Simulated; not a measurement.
**C: a response run at many settings**

This session takes C and sets out to vary one setting at a time.

Method: DFT LDA, scalar-relativistic, plane waves, PAW.

2 further runs of the same task are left out: 2 set aside as unsound or not needed.

## (1) The structure to begin with

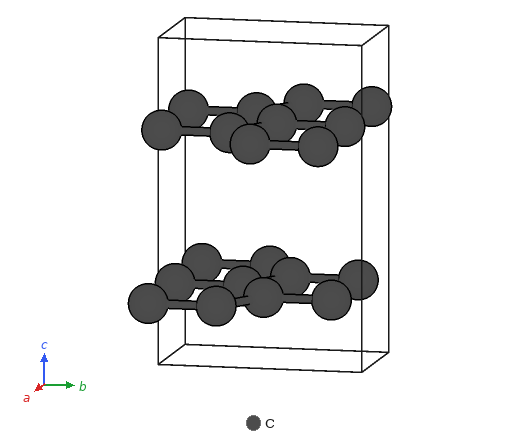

Start, viewed slightly off an axis; carbon dark grey. 2×1×1 cells are drawn. The cell drawn here is the conventional one.

Coordinates:

```
C
1.0
     1.22281   -2.11673    0.00000
     1.22281    2.11673    0.00000
     0.00000    0.00000    6.72251
C
4
Direct
  0.08331 0.91669 0.75000
  0.58331 0.41669 0.25000
  0.91669 0.08331 0.25000
  0.41669 0.58331 0.75000
```

It goes back to an entry of the Materials Project, which need not be the stable form.

This cell was relaxed beforehand with the same method: volume 8.70 Å³/atom, gap on the mesh none (metal).

## (2) The reference run: elastic constants

input.yaml

```yaml
crystal:
  lattice:
    - [1.2228066818, -2.1167318649, 0.0]
    - [1.2228066818, 2.1167318649, 0.0]
    - [0.0, 0.0, 6.7225117453]
  atoms:
    - { symbol: C, position: [0.0833124672, 0.9166875328, 0.75] }
    - { symbol: C, position: [0.5833124672, 0.4166875328, 0.25] }
    - { symbol: C, position: [0.9166875328, 0.0833124672, 0.25] }
    - { symbol: C, position: [0.4166875328, 0.5833124672, 0.75] }
basis:
  ecutwfc: 420
kpoints:
  mp_grid: { grid: [18, 18, 6] }
hamiltonian:
  xc: lda
scf:
  occupations: { method: fermi_dirac, width: 0.15 }
output:
  forces: true
  stress: true
  eigenvalues: true
elastic:
  mode: relaxed_ion
  stencil: two_point
```

Started as:

```console
$ dft run input.yaml --threads 1 --pin off --max-ram 3072MiB --backend cpu --events-out ev --progress --plain --runs-dir out
```

The program printed, cut to the lines that bear on the results:

```text
Warning: RAYON_NUM_THREADS=1 ignored (pool sized by the plan → 1); use --threads N
band count auto-derived: 13 (N_el = 16.0; filled up to band 8; 12 by the electrons, moments and atoms)
[...]
Pseudopotentials: kind: paw
Pseudopotential: C, paw, valence charge 4, recommended cutoff 420 eV (normal), C.paw
Functional definition: SPW92
[...]
Crystal: 4 atoms, lattice volume = 34.800 Å³
Basis set: ecut = 420 eV, 653 PW (Γ)
Bands: 13, of which v1, the nominal top of the filled ones, is band 8 counted from 1 (7 counted from 0)
Symmetry: 16 space group operations
Space group: Fmmm (ITA 69), of the structure as read, at distance tolerance 3.3e-5 Å
k-points: 364 of 1944
[...]
SCF iter   1: F=—  HF=-971.929832 eV  |F-HF|=—  |Δ(HF+E_count)|=         —  Δρ=5.86e-3  dr2=3.95e-3  ethr=1.77e-3  ⟨swp⟩=5.0  Hψ=24453  notcnv=0
[...]
relax step   1: F+E_penalty+E_count = -971.92937546 eV  Δ(F+E_penalty+E_count) = +0.000e0 eV  max|allowed force component| = 1.567e-4 eV/Å  Δτ_max = 0.0000 Å  (8 SCF iters, accepted)
[...]
relax step   2: F+E_penalty+E_count = -971.92887972 eV  Δ(F+E_penalty+E_count) = -1.176e-5 eV  max|allowed force component| = 2.813e-4 eV/Å  Δτ_max = 0.0002 Å  (9 SCF iters, accepted)
[...]
relax step   3: F+E_penalty+E_count = -971.92887930 eV  Δ(F+E_penalty+E_count) = -4.283e-9 eV  max|allowed force component| = 2.714e-7 eV/Å  Δτ_max = 0.0000 Å  (8 SCF iters, accepted)
[...]
  strain η (Voigt 33):  stress-route row diagonal C_33 = 28.41 GPa, energy-path curvature d²(F+E_count+ΔE)/dδ²/Ω₀ = 28.39 GPa
         δ    σ_33 (GPa)             F (eV)   n_scf  n_hpsi   n_pw
    -2.000e-3      -0.0642        -971.9293605       6   70049    696   relax 1 steps, max|allowed force component| 3.75e-5 eV/Å
     2.000e-3       0.0494        -971.9293604       6   70259    696   relax 1 steps, max|allowed force component| 3.60e-5 eV/Å
  strain η (Voigt 23):  stress-route row diagonal C_44 = -2.61 GPa, energy-path curvature d²(F+E_count+ΔE)/dδ²/Ω₀ = -2.83 GPa
         δ    σ_23 (GPa)             F (eV)   n_scf  n_hpsi   n_pw
    -2.000e-3       0.0052        -971.9293694       6  100351    696   relax 3 steps, max|allowed force component| 3.10e-10 eV/Å
     2.000e-3      -0.0052        -971.9293694       6  100322    696   relax 3 steps, max|allowed force component| 8.77e-6 eV/Å
  strain η (Voigt 13):  stress-route row diagonal C_55 = 7.50 GPa, energy-path curvature d²(F+E_count+ΔE)/dδ²/Ω₀ = 7.23 GPa
         δ    σ_13 (GPa)             F (eV)   n_scf  n_hpsi   n_pw
    -2.000e-3      -0.0150        -971.9293723       6  100411    696   relax 1 steps, max|allowed force component| 2.57e-6 eV/Å
     2.000e-3       0.0150        -971.9293723       6  100374    696   relax 1 steps, max|allowed force component| 2.57e-6 eV/Å
  strain η (Voigt 12):  stress-route row diagonal C_66 = 437.63 GPa, energy-path curvature d²(F+E_count+ΔE)/dδ²/Ω₀ = 437.53 GPa
         δ    σ_12 (GPa)             F (eV)   n_scf  n_hpsi   n_pw
    -2.000e-3      -0.8753        -971.9291780       6  125825    696   relax 3 steps, max|allowed force component| 8.28e-6 eV/Å
     2.000e-3       0.8753        -971.9291780       6  125864    696   relax 3 steps, max|allowed force component| 8.29e-6 eV/Å
```

It took 7.3 min on 1 thread of Arm Neoverse V2, shared host; peak memory 0.57 GiB.

## (3) The same with SCF threshold 1e-06 eV

input.yaml, as its differences from that of step 2:

```diff
@@ -18,2 +18,3 @@
   occupations: { method: fermi_dirac, width: 0.15 }
+  convergence: { dr2_threshold: 1.0e-06 }
 output:
```

Started as:

```console
$ dft run input.yaml --threads 1 --pin off --max-ram 3072MiB --backend cpu --events-out ev --progress --plain --runs-dir out
```

The program printed, cut to the lines that bear on the results:

```text
[...]
SCF converged after 6 iterations
Free energy (F): -971.929375 eV
[...]
E sigma→0 (E₀):  -971.926735 eV
Entropy (-TS):   -0.005282 eV (-1.320 meV/atom)
Fermi energy:    6.868604 eV
[...]
--- Forces (eV/Å), atoms counted from 1 ---
  atom   1  C      0.00000000     0.00000137     0.00000000
  atom   2  C      0.00000000     0.00000137     0.00000000
  atom   3  C      0.00000000    -0.00000137     0.00000000
  atom   4  C     -0.00000000    -0.00000137     0.00000000
[...]
--- Stress (GPa, compression-positive) ---
       -0.003804       0.000000       0.000000
        0.000000      -0.008571       0.000000
        0.000000       0.000000       0.005997
  P = ⅓ Tr σ = -0.0021 GPa (-0.021 kbar)
--- Band table (eV; the first three rows and the last of 364) ---
[...]
     2.000e-3      -0.0052        -971.9293694       6   95764    696   relax 3 steps, max|allowed force component| 8.26e-6 eV/Å
  strain η (Voigt 13):  stress-route row diagonal C_55 = 7.50 GPa, energy-path curvature d²(F+E_count+ΔE)/dδ²/Ω₀ = 7.23 GPa
         δ    σ_13 (GPa)             F (eV)   n_scf  n_hpsi   n_pw
    -2.000e-3      -0.0150        -971.9293723       6   95808    696   relax 1 steps, max|allowed force component| 4.01e-6 eV/Å
     2.000e-3       0.0150        -971.9293723       6   95819    696   relax 1 steps, max|allowed force component| 4.02e-6 eV/Å
  strain η (Voigt 12):  stress-route row diagonal C_66 = 437.63 GPa, energy-path curvature d²(F+E_count+ΔE)/dδ²/Ω₀ = 437.53 GPa
         δ    σ_12 (GPa)             F (eV)   n_scf  n_hpsi   n_pw
    -2.000e-3      -0.8753        -971.9291780       6  120223    696   relax 3 steps, max|allowed force component| 8.29e-6 eV/Å
     2.000e-3       0.8753        -971.9291780       6  120142    696   relax 3 steps, max|allowed force component| 8.29e-6 eV/Å
```

Wall time 6.5 min (1 thread of Arm Neoverse V2, shared host); peak memory 0.57 GiB.

## (4) Changed: occupations fixed

input.yaml, as its differences from that of step 3:

```diff
@@ -17,4 +17,4 @@
 scf:
-  occupations: { method: fermi_dirac, width: 0.15 }
-  convergence: { dr2_threshold: 1.0e-06 }
+  occupations: { method: fixed }
+  max_iter: 50
 output:
```

Started as:

```console
$ dft run input.yaml --threads 1 --pin off --max-ram 3072MiB --backend cpu --events-out ev --progress --plain --runs-dir out
```

The program printed:

```text
Warning: RAYON_NUM_THREADS=1 ignored (pool sized by the plan → 1); use --threads N
Engine: dft, aarch64-unknown-linux-gnu
[... 3 set-up lines as earlier in the session ...]
  exchange = slater_x
  correlation = pw_c
Crystal: 4 atoms, lattice volume = 34.800 Å³
Basis set: ecut = 420 eV, 653 PW (Γ)
Bands: 12, of which v1, the nominal top of the filled ones, is band 8 counted from 1 (7 counted from 0)
[... 2 set-up lines as earlier in the session ...]
k-points: 364 of 1944
Non-local potential: C, projectors of the file, l = 0: 2, l = 1: 2, l = 2: 1
PAW form: soft (Blöchl's): semilocal exchange-correlation on the pseudo side does not see the compensation charge
PAW frozen core: C, regenerated for the run's functional, and the local potential with it (the file was generated under x = pbe(κ = 0.804, μ = 0.2195149727645171), c = pbe(β = 0.06672455060314922))
PAW one-centre angular grid: C, 110 points (default); XC on 64 Gauss nodes
Initial density: superposition of atomic densities (neutral atoms: chi_scale 0, normalization atom), corrected by the library's trained network
Initial wavefunctions: pseudopotential atomic-orbital guess
Functional: x = slater, c = lda
SCF iter   1: F=—  HF=-971.927556 eV  |F-HF|=—  |Δ(HF+E_count)|=         —  Δρ=5.88e-3  dr2=3.98e-3  ethr=1.77e-3  ⟨swp⟩=4.6  Hψ=20818  notcnv=0  defer=508
preconditioner: auto → none  [insulator: Δε(μ)=0.000 eV  Ē_g=15.727 eV  n_scr=4 (ndim 8)  ℏωp=25.2 eV  f_vac=0.007  ε∞_Penn≈3.6]
SCF iter   2: F=—  HF=-971.927108 eV  |F-HF|=—  |Δ(HF+E_count)|=   4.48e-4  Δρ=2.80e-3  dr2=9.21e-4  ethr=2.49e-5  ⟨swp⟩=2.0  Hψ=8070  notcnv=0  defer=724
SCF iter   3: F=—  HF=-971.926941 eV  |F-HF|=—  |Δ(HF+E_count)|=   1.67e-4  Δρ=4.21e-5  dr2=2.99e-7  ethr=5.76e-6  ⟨swp⟩=2.0  Hψ=5120  notcnv=0  defer=728
SCF iter   4: F=—  HF=-971.926940 eV  |F-HF|=—  |Δ(HF+E_count)|=   7.81e-7  Δρ=1.38e-5  dr2=2.15e-8  ethr=1.87e-9  ⟨swp⟩=3.4  Hψ=9317  notcnv=0  defer=127
SCF iter   5: F=—  HF=-971.926940 eV  |F-HF|=—  |Δ(HF+E_count)|=   7.99e-9  Δρ=1.76e-6  dr2=1.20e-9  ethr=1.34e-10  ⟨swp⟩=2.5  Hψ=7263  notcnv=0  defer=127
SCF iter   6: F=—  HF=-971.926940 eV  |F-HF|=—  |Δ(HF+E_count)|=  5.03e-10  Δρ=3.03e-7  dr2=1.81e-11  ethr=7.53e-12  ⟨swp⟩=2.1  Hψ=7176  notcnv=0  defer=127
SCF iter   7: F=—  HF=-971.926940 eV  |F-HF|=—  |Δ(HF+E_count)|=  8.19e-12  Δρ=5.70e-8  dr2=7.30e-13  ethr=1.13e-13 (applied; sched 1.00e-12)  ⟨swp⟩=2.3  Hψ=7358  notcnv=0  defer=127
SCF iter   8: F=-971.926940 eV  HF=-971.926940 eV  |F-HF|=2.27e-13  |Δ(HF+E_count)|=  4.55e-13  Δρ=7.39e-9  dr2=7.52e-15  ethr=1.00e-12  ⟨swp⟩=6.8  Hψ=22165  notcnv=0
SCF 1 converged in 8 iterations: F = -971.926940 eV  dr2 = 7.52e-15
relax step   1: F+E_penalty+E_count = -971.92693981 eV  Δ(F+E_penalty+E_count) = +0.000e0 eV  max|allowed force component| = 7.595e-3 eV/Å  Δτ_max = 0.0000 Å  (8 SCF iters, accepted)
Initial density: handed on by an earlier stage of this run
Initial wavefunctions: pseudopotential atomic-orbital guess (no wavefunctions were taken with the density)
iter 1 solved again at ethr=1.35e-7 eV; its pass at ethr=3.10e-3 eV (dr2=2.16e-5 eV) is discarded
SCF iter   1: F=—  HF=-971.926941 eV  |F-HF|=—  |Δ(HF+E_count)|=         —  Δρ=4.93e-5  dr2=6.79e-7  ethr=1.35e-7  ⟨swp⟩=3.7  Hψ=32975  notcnv=0  defer=715
preconditioner: auto → none  [insulator: Δε(μ)=0.002 eV  Ē_g=15.728 eV  n_scr=4 (ndim 8)  ℏωp=25.2 eV  f_vac=0.000  ε∞_Penn≈3.6]
SCF iter   2: F=—  HF=-971.926941 eV  |F-HF|=—  |Δ(HF+E_count)|=   5.75e-7  Δρ=1.48e-5  dr2=6.17e-8  ethr=4.25e-9  ⟨swp⟩=2.6  Hψ=7439  notcnv=0  defer=408
SCF iter   3: F=—  HF=-971.926941 eV  |F-HF|=—  |Δ(HF+E_count)|=   3.24e-8  Δρ=8.39e-7  dr2=5.11e-11  ethr=3.86e-10  ⟨swp⟩=2.1  Hψ=6875  notcnv=0  defer=409
SCF iter   4: F=—  HF=-971.926941 eV  |F-HF|=—  |Δ(HF+E_count)|=  2.27e-12  Δρ=1.44e-7  dr2=3.11e-12  ethr=3.20e-13 (applied; sched 1.00e-12)  ⟨swp⟩=2.8  Hψ=8193  notcnv=0  defer=408
SCF iter   5: F=-971.926941 eV  HF=-971.926941 eV  |F-HF|=0.00e0  |Δ(HF+E_count)|=  9.09e-13  Δρ=1.42e-8  dr2=5.26e-14  ethr=1.00e-12  ⟨swp⟩=3.2  Hψ=18608  notcnv=0
SCF 2 converged in 5 iterations: F = -971.926941 eV  dr2 = 5.26e-14
relax step   2: F+E_penalty+E_count = -971.92694051 eV  Δ(F+E_penalty+E_count) = -7.066e-7 eV  max|allowed force component| = 4.122e-3 eV/Å  Δτ_max = 0.0000 Å  (5 SCF iters, accepted)
Initial wavefunctions: those handed on with the density
iter 1 solved again at ethr=3.61e-10 eV; its pass at ethr=3.10e-3 eV (dr2=5.77e-8 eV) is discarded
SCF iter   1: F=—  HF=-971.926941 eV  |F-HF|=—  |Δ(HF+E_count)|=         —  Δρ=1.74e-5  dr2=6.33e-8  ethr=3.61e-10  ⟨swp⟩=2.5  Hψ=25802  notcnv=0  defer=97
SCF iter   2: F=—  HF=-971.926941 eV  |F-HF|=—  |Δ(HF+E_count)|=   2.86e-8  Δρ=6.08e-6  dr2=6.53e-9  ethr=3.61e-10  ⟨swp⟩=2.3  Hψ=7256  notcnv=0  defer=96
SCF iter   3: F=—  HF=-971.926941 eV  |F-HF|=—  |Δ(HF+E_count)|=   2.92e-9  Δρ=6.37e-7  dr2=3.99e-11  ethr=4.08e-11  ⟨swp⟩=2.6  Hψ=7443  notcnv=0  defer=98
SCF iter   4: F=-971.926941 eV  HF=-971.926941 eV  |F-HF|=2.27e-13  |Δ(HF+E_count)|=  6.82e-13  Δρ=2.05e-8  dr2=7.55e-14  ethr=1.00e-12  ⟨swp⟩=4.3  Hψ=20275  notcnv=0
SCF 3 converged in 4 iterations: F = -971.926941 eV  dr2 = 7.55e-14
relax step   3: F+E_penalty+E_count = -971.92694081 eV  Δ(F+E_penalty+E_count) = -2.949e-7 eV  max|allowed force component| = 1.172e-7 eV/Å  Δτ_max = 0.0000 Å  (4 SCF iters, accepted)
[... 21 lines left out ...]
relax step   1: F+E_penalty+E_count = -971.92652246 eV  Δ(F+E_penalty+E_count) = +0.000e0 eV  max|allowed force component| = 1.102e-3 eV/Å  Δτ_max = 0.0000 Å  (7 SCF iters, accepted)
iter 1 solved again at ethr=2.61e-11 eV; its pass at ethr=3.10e-3 eV (dr2=4.17e-9 eV) is discarded
SCF iter   1: F=—  HF=-971.926522 eV  |F-HF|=—  |Δ(HF+E_count)|=         —  Δρ=4.66e-6  dr2=4.55e-9  ethr=2.61e-11  ⟨swp⟩=2.5  Hψ=25802  notcnv=0  defer=4
preconditioner: auto → none  [insulator: Δε(μ)=0.024 eV  Ē_g=15.751 eV  n_scr=4 (ndim 8)  ℏωp=25.2 eV  f_vac=0.000  ε∞_Penn≈3.6]
SCF iter   2: F=—  HF=-971.926522 eV  |F-HF|=—  |Δ(HF+E_count)|=   2.06e-9  Δρ=1.63e-6  dr2=4.70e-10  ethr=2.61e-11  ⟨swp⟩=2.3  Hψ=7246  notcnv=0  defer=4
SCF iter   3: F=—  HF=-971.926522 eV  |F-HF|=—  |Δ(HF+E_count)|=  2.10e-10  Δρ=1.71e-7  dr2=2.86e-12  ethr=2.94e-12  ⟨swp⟩=2.6  Hψ=7469  notcnv=0  defer=4
SCF iter   4: F=-971.926522 eV  HF=-971.926522 eV  |F-HF|=7.96e-13  |Δ(HF+E_count)|=    0.00e0  Δρ=5.54e-9  dr2=5.54e-15  ethr=1.00e-12  ⟨swp⟩=4.9  Hψ=16039  notcnv=0
SCF 6 converged in 4 iterations: F = -971.926522 eV  dr2 = 5.54e-15
relax step   2: F+E_penalty+E_count = -971.92652248 eV  Δ(F+E_penalty+E_count) = -2.099e-8 eV  max|allowed force component| = 5.939e-6 eV/Å  Δτ_max = 0.0000 Å  (4 SCF iters, accepted)
iter 1 solved again at ethr=1.00e-12 eV; its pass at ethr=3.10e-3 eV (dr2=5.04e-15 eV) is discarded
SCF iter   1: F=—  HF=-971.926522 eV  |F-HF|=—  |Δ(HF+E_count)|=         —  Δρ=5.50e-9  dr2=5.51e-15  ethr=1.00e-12  ⟨swp⟩=1.3  Hψ=23179  notcnv=0  defer=2
SCF iter   2: F=-971.926522 eV  HF=-971.926522 eV  |F-HF|=2.27e-13  |Δ(HF+E_count)|=    0.00e0  Δρ=2.19e-9  dr2=6.48e-16  ethr=1.00e-12  ⟨swp⟩=4.8  Hψ=15552  notcnv=0
SCF 7 converged in 2 iterations: F = -971.926522 eV  dr2 = 6.48e-16
Step failed. What follows is not a result of the run: it is the report of the last solve that finished, which converged after 2 SCF iterations.
Free energy (F): -971.926522 eV
Harris-Foulkes:  -971.926522 eV  (|F-HF|=2.27e-13)
Internal energy: -971.926522 eV  (E = F + TS)
E sigma→0 (E₀):  -971.926522 eV
Fermi energy:    6.863814 eV
--- Per-component energies (eV) ---
  E_band       = -36.194967
  E_kinetic    = 366.501077
  E_local      = -624.015819  (includes V_loc(G=0)·N_el)
  E_nonlocal   = 114.395195
  E_hartree    = 187.608553
  E_xc         = -190.790547
  E_vxc        = -237.236253  (∫ρ·V_xc dr)
  E_paw        = -367.893579  (= ΣΔE_a)
  E_vpaw       = -31.056312  (= ΣTr[D̂ρ^β])
  E_aug_tail   = 0.000039  (compensation charges beyond the density's cutoff)
  E_ewald      = -457.982772
  E_core_change = 0.251330  (= ΣΔE_core)
  E_smearing   = -0.000000  (= −TS)
  E_closure    = 0.000000  (closes the sum)
  Σ components = -971.926522   (vs F -971.926522, Δ=0.00e0)
--- Forces (eV/Å), atoms counted from 1 ---
  atom   1  C      0.00000000     0.00000602     0.00000000
  atom   2  C      0.00000000     0.00000602     0.00000000
  atom   3  C     -0.00000000    -0.00000602    -0.00000000
  atom   4  C     -0.00000000    -0.00000602    -0.00000000
  max |Σ_I F_I| component: 2.71e-20 eV/Å
--- Stress (GPa, compression-positive) ---
        2.067178      -0.000000      -0.000000
       -0.000000       0.488988      -0.000000
       -0.000000      -0.000000       0.006935
  P = ⅓ Tr σ = 0.8544 GPa (8.544 kbar)
End of that report.
Error: elastic constants: the member of strain η1, δ = -2.0e-3 was refused. The lowest bands are filled with no smearing (scf.occupations.method: fixed, or a scf.occupations.width too small to smear), and the least direct gap between the highest filled and the lowest empty band changed from 2.249e-3 eV in the unstrained reference solve (k-index 303) to 2.363e-2 eV here (k-index 303): a change at least as large as the gap itself. The elastic constants would then depend on elastic.amplitude. Either make elastic.amplitude more than 14 times smaller, tighten scf.convergence.dr2_threshold (unset: the batch's own, tighter default), and check that a still smaller elastic.amplitude gives the same result (a smaller reduction can pass this check and still be wrong); or set scf.occupations.method: fermi_dirac with scf.occupations.width left out (that changes the method: the result is a smeared one, and can differ much where the gap is narrow; this check is not made under a smearing, and the result can still depend on the amplitude or on the k-point mesh: how to check it, for each kind of run, stands in the Limitations named next). See scf.occupations.method, Limitations, in the input reference. The run ends with this error and its own result is not written
```

It took 52 s on 1 thread of Arm Neoverse V2, shared host; peak memory 0.44 GiB.

The run did not reach its result, so its numbers are not used.

## (5) Trial: at most 2 SCF cycles

input.yaml, as its differences from that of step 4:

```diff
@@ -17,4 +17,4 @@
 scf:
-  occupations: { method: fixed }
-  max_iter: 50
+  occupations: { method: fermi_dirac, width: 0.15 }
+  max_iter: 2
 output:
```

Started as:

```console
$ dft run input.yaml --threads 1 --pin off --max-ram 3072MiB --backend cpu --events-out ev --progress --plain --runs-dir out
```

The program printed:

```text
Warning: RAYON_NUM_THREADS=1 ignored (pool sized by the plan → 1); use --threads N
band count auto-derived: 13 (N_el = 16.0; filled up to band 8; 12 by the electrons, moments and atoms)
[... 6 set-up lines as earlier in the session ...]
Crystal: 4 atoms, lattice volume = 34.800 Å³
Basis set: ecut = 420 eV, 653 PW (Γ)
Bands: 13, of which v1, the nominal top of the filled ones, is band 8 counted from 1 (7 counted from 0)
[... 2 set-up lines as earlier in the session ...]
k-points: 364 of 1944
[... 7 set-up lines as earlier in the session ...]
SCF iter   1: F=—  HF=-971.930173 eV  |F-HF|=—  |Δ(HF+E_count)|=         —  Δρ=5.87e-3  dr2=3.97e-3  ethr=1.77e-3  ⟨swp⟩=4.1  Hψ=50489  notcnv=0
preconditioner: auto → none  [metal: Δε(μ)=0.107 eV  Ē_g=16.428 eV  σ=0.150 eV  W_gap=0.17  n_scr=4 (ndim 8)  ℏωp=25.2 eV  f_vac=0.007  D(μ)=0.07/eV (n_scr^D=0)  sad-step TF]
SCF iter   2: F=—  HF=-971.929633 eV  |F-HF|=—  |Δ(HF+E_count)|=   5.40e-4  Δρ=3.30e-3  dr2=1.48e-3  ethr=2.48e-5  ⟨swp⟩=2.2  Hψ=24180  notcnv=0
Error: did not converge after 2 iterations: dr2 = 1.48e-3 (threshold 1.00e-13), under the density mixer `msr1`, which `scf.mixing.algorithm: auto` chose by the deck's other keys (type `scf.mixing.algorithm: msr1` to keep it); raise `scf.max_iter`, which need not help a stalled SCF, or adjust the mixing (`scf.mixing`) or, under a smearing, its width (`scf.occupations.width`, in either direction: another width is another result); this SCF holds its density and magnetisation to the symmetry operations that it keeps, and cannot end on a state that breaks one of them: if the state sought breaks one, re-run with `crystal.symmetry.detect: false`, without `crystal.symmetry.time_reversal: true`, on a non-collinear deck whose state breaks time reversal, with `crystal.symmetry.time_reversal: false` beside it (there exact exchange or a DFT+U term alone can polarise the run; a magnetic state wants starting moments), where the deck allows it (that run may end on another state, and need not converge either); the deck sets no `scf.convergence.dr2_threshold`, so that threshold comes from the default of an `elastic:` run, which is tighter than a plain SCF's — the other mixer that `auto` picks from is left to try (`scf.mixing.algorithm: broyden`); it can need more iterations, either can converge an SCF that the other leaves open, and the two can end on different states; the input reference at `scf.mixing.algorithm` says more, and from which start to try it
```

It took 7 s on 1 thread of Arm Neoverse V2, shared host; peak memory 0.36 GiB.

The run did not end at a result.

## (6) Changed: cutoff 600 eV

input.yaml, as its differences from that of step 5:

```diff
@@ -11,3 +11,3 @@
 basis:
-  ecutwfc: 420
+  ecutwfc: 600
 kpoints:
@@ -18,3 +18,2 @@
   occupations: { method: fermi_dirac, width: 0.15 }
-  max_iter: 2
 output:
```

Started as:

```console
$ dft run input.yaml --threads 1 --pin off --max-ram 3072MiB --backend cpu --events-out ev --progress --plain --runs-dir out
```

The program printed, cut to the lines that bear on the results:

```text
Warning: RAYON_NUM_THREADS=1 ignored (pool sized by the plan → 1); use --threads N
band count auto-derived: 13 (N_el = 16.0; filled up to band 8; 12 by the electrons, moments and atoms)
[...]
[... 3 set-up lines as earlier in the session ...]
[...]
Crystal: 4 atoms, lattice volume = 34.800 Å³
Basis set: ecut = 600 eV, 1167 PW (Γ)
Bands: 13, of which v1, the nominal top of the filled ones, is band 8 counted from 1 (7 counted from 0)
[... 2 set-up lines as earlier in the session ...]
k-points: 364 of 1944
[...]
SCF iter   1: F=—  HF=-971.946548 eV  |F-HF|=—  |Δ(HF+E_count)|=         —  Δρ=6.26e-3  dr2=4.26e-3  ethr=1.77e-3  ⟨swp⟩=5.2  Hψ=24875  notcnv=0
[...]
     2.000e-3      -0.0055        -971.9458739       6  100318   1188   relax 3 steps, max|allowed force component| 2.29e-6 eV/Å
  strain η (Voigt 13):  stress-route row diagonal C_55 = 7.49 GPa, energy-path curvature d²(F+E_count+ΔE)/dδ²/Ω₀ = 7.49 GPa
         δ    σ_13 (GPa)             F (eV)   n_scf  n_hpsi   n_pw
    -2.000e-3      -0.0150        -971.9458698       6  100400   1188   relax 1 steps, max|allowed force component| 6.63e-6 eV/Å
     2.000e-3       0.0150        -971.9458698       6  100359   1188   relax 1 steps, max|allowed force component| 6.63e-6 eV/Å
  strain η (Voigt 12):  stress-route row diagonal C_66 = 437.79 GPa, energy-path curvature d²(F+E_count+ΔE)/dδ²/Ω₀ = 437.79 GPa
         δ    σ_12 (GPa)             F (eV)   n_scf  n_hpsi   n_pw
    -2.000e-3      -0.8756        -971.9456828       6  125922   1188   relax 3 steps, max|allowed force component| 8.29e-6 eV/Å
     2.000e-3       0.8756        -971.9456828       6  125896   1188   relax 3 steps, max|allowed force component| 8.28e-6 eV/Å
```

It took 13 min on 1 thread of Arm Neoverse V2, shared host; peak memory 0.75 GiB.

[end of part 1 of 2]
